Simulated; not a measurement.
# How NMR lines of Li₃MnCPO₇ move with temperature

Li₃MnCPO₇, orthorhombic, space group Pmn2₁ (No. 31). Its Mn ions each carry a spin of 5/2, and some of their spin density reaches the other nuclei. That density was computed with PBEsol (U = 3.9 eV on Mn), relaxed atoms and all moments parallel, and scaled down to the polarisation that a field gives above the ordering temperature, as S(S + 1)/(T − θ), with θ set to zero, which leaves the size of the shifts rough.

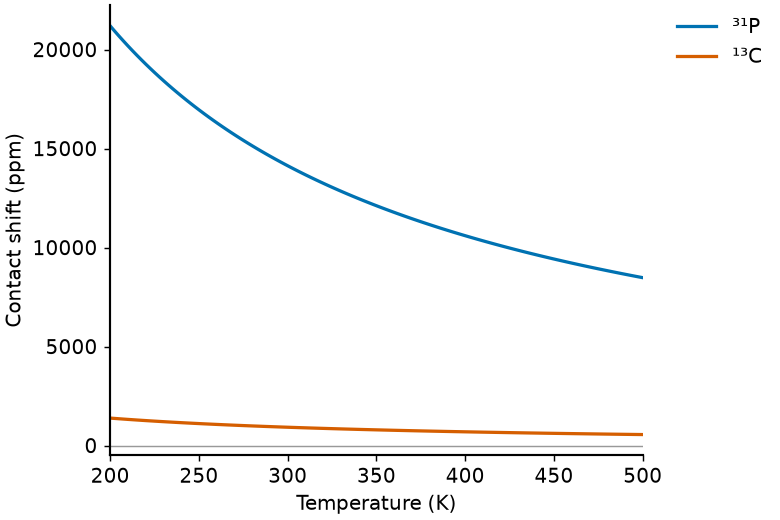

Of the nuclei drawn, P shifts most, from 19300 ppm at 220 K to 8830 ppm at 480 K. That doubling the temperature halves each shift follows from θ = 0 (Curie's law). Li and O are not drawn. Ordinary chemical shifts hardly change with temperature, so such a plot tells the two apart. Orbital shifts and those from an anisotropic g aren't included. The structure is taken as given: this run doesn't tell whether it is the form that the compound takes at room conditions.

Measured cost: 59 s on 4 threads of Arm Neoverse V2, shared host (SCF and fields at the nuclei, PBEsol+U, spin-polarised, Li3MnPCO7, 26 atoms, k-mesh 4×3×4, cutoff 420 eV).
